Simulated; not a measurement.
# KTaO3 (Pm-3m): mode 7 T1u against volume, fitted and tested on a withheld row

System: KTaO3 (Pm-3m), 3 O, 1 K and 1 Ta in the cell. From the study “Phonons of KTaO3 (Pm-3m) against volume”.

Method: DFT LDA, scalar-relativistic, plane waves, PAW; PAW set soft_1. Settings shared by all rows: cutoff 420 eV, 8×8×8 k-mesh. These are harmonic frequencies at zero temperature: anharmonic shifts, linewidths and thermal expansion are left out. Spin-orbit coupling is left out, which can matter for the heavy elements here. The PAW files were made for PBE; the program adapts parts of them to the functional of the run, but their partial waves stay those of PBE, an approximation that was not tested in this session. Only the zone centre was solved, so an instability at another wavevector cannot show here.

Without the LO-TO term; each mode is tracked from rest by its pattern, and modes that stay within 0.3 cm⁻¹ of each other stand once; imaginary frequencies occur in the series; shape and atoms are relaxed in each cell where symmetry leaves them free.

The table, with one value held back:

```csv
volume (Å³/atom),mode 7 T1u (cm⁻¹)
11.105,225.74
11.352,216.65
11.598,207.71
11.845,198.80
12.092,189.92
12.215,?
12.339,181.29
12.585,173.13
12.832,165.57
13.079,158.49
```

**Question.** Choose a law, fit it, and give the withheld mode 7 T1u (volume = 12.215 Å³/atom).

**Law.** A mode obeys ln ω = const − γ ln V where its Grüneisen parameter γ is constant; over this range γ drifts, so a cubic in u = ln(V/12.215) is fitted. In symbols, ln ω = c0 + c1 u + c2 u² + c3 u³, with mode 7 T1u in cm⁻¹.

**Fit.** Least squares on 9 rows gives c0 = 5.2233, c1 = -2.2767, c2 = -1.2392 and c3 = 11.419.

```csv
volume (Å³/atom),ln ω,computed,fit,computed − fit
11.105,5.4194,225.74,225.671,0.069
11.352,5.3783,216.65,216.799,-0.149
11.598,5.3361,207.71,207.761,-0.051
11.845,5.2923,198.80,198.706,0.094
12.092,5.2466,189.92,189.844,0.076
12.339,5.2001,181.29,181.307,-0.017
12.585,5.1540,173.13,173.220,-0.090
12.832,5.1094,165.57,165.582,-0.012
13.079,5.0657,158.49,158.469,0.021
```

At u = 0 the slope gives γ = −c1 = 2.28, and γ changes by −2 c2 = 2.48 per unit of ln V.

**Prediction.** At volume = 12.215 Å³/atom, the fit gives ln ω = 5.2233, so the law predicts 185.545 cm⁻¹. The computed value is 185.56 cm⁻¹, 0.015 above the prediction (under 0.1 % of it). The row lies between fitted rows, so this is an interpolation.

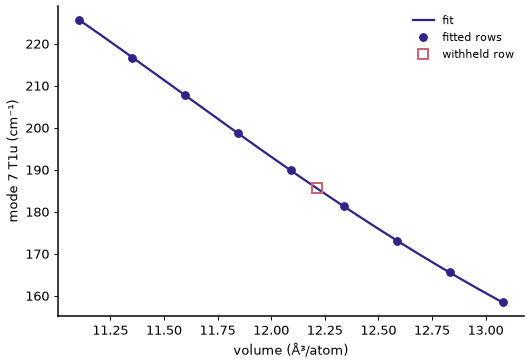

The rows, the fitted law and the withheld row.

Measured cost of this study's runs, whether or not they are used above (LDA, KTaO3, 5 atoms, k-mesh 8×8×8, cutoff 420 eV), all on 8 threads of Arm Neoverse N1, shared host:

| run | runs | wall time |
| --- | --- | --- |
| cell relaxation | 2 | 2.4 to 7.3 s each |
| DFPT phonons and Raman tensors | 1 | 1.7 min |
| SCF | 9 | 1.2 to 1.4 s each |
| DFPT phonons | 9 | 45 to 53 s each |

[Logs are printed without paths, hosts, clocks, repeated set-up lines and the standing remarks that a program may print on its own settings, such as how far it seeks lower states.]

[Hosts, paths, dates, database ids (printed as entryN), source tags and the programs' standing remarks are cut or masked in the printed files.]
